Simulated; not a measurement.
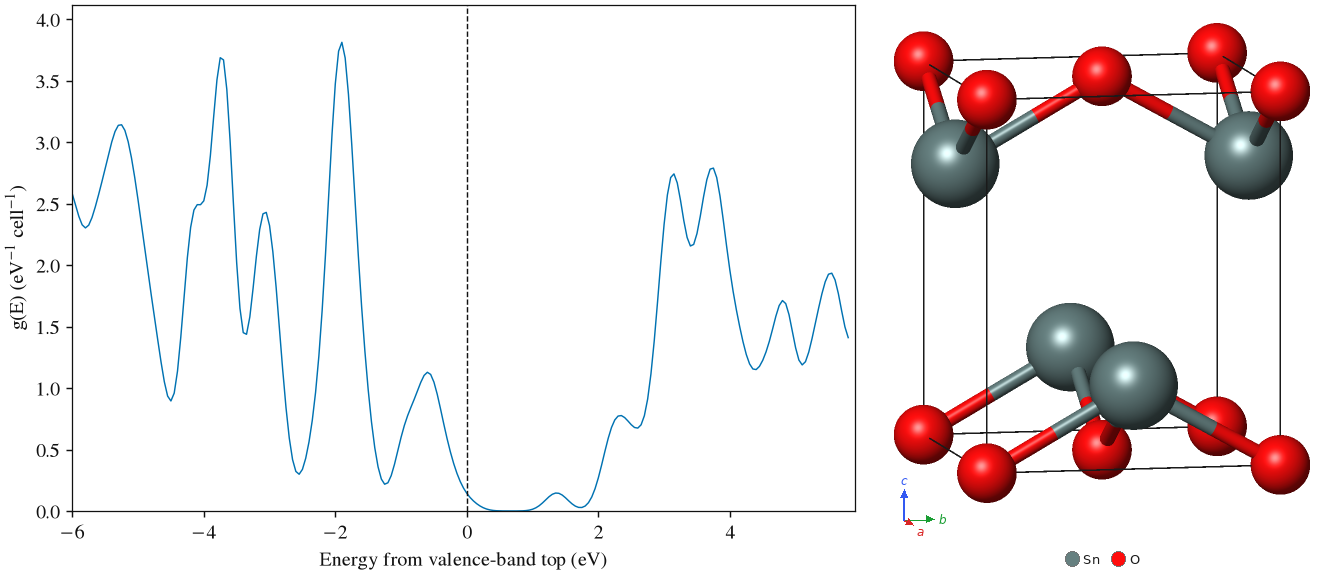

Density of states, beside the structure. Energies are counted from the top of the valence band. The curve is built from the levels of the k mesh with Gaussians 0.4 eV wide, which also blur the band edges.

System: SnO, space group P4/nmm, 4 atoms in the cell, hydrostatic strain +4.0%.

Method: DFT, HSE06, plane waves, PAW, no spin polarisation, 4×4×4 k mesh, 420 eV cutoff.

Question: Metal or insulator, going by the density of states?

Answer: There is a gap; over the k points computed it is 1.37 eV (indirect; the smallest direct gap is 2.65 eV).

The HSE06 single point behind this (4 atoms in its input) needed 22 s (wall time) on one NVIDIA H100 GPU, with 2 threads of AMD EPYC 7R13 (Zen 3). The host was shared, and the program was a development build.
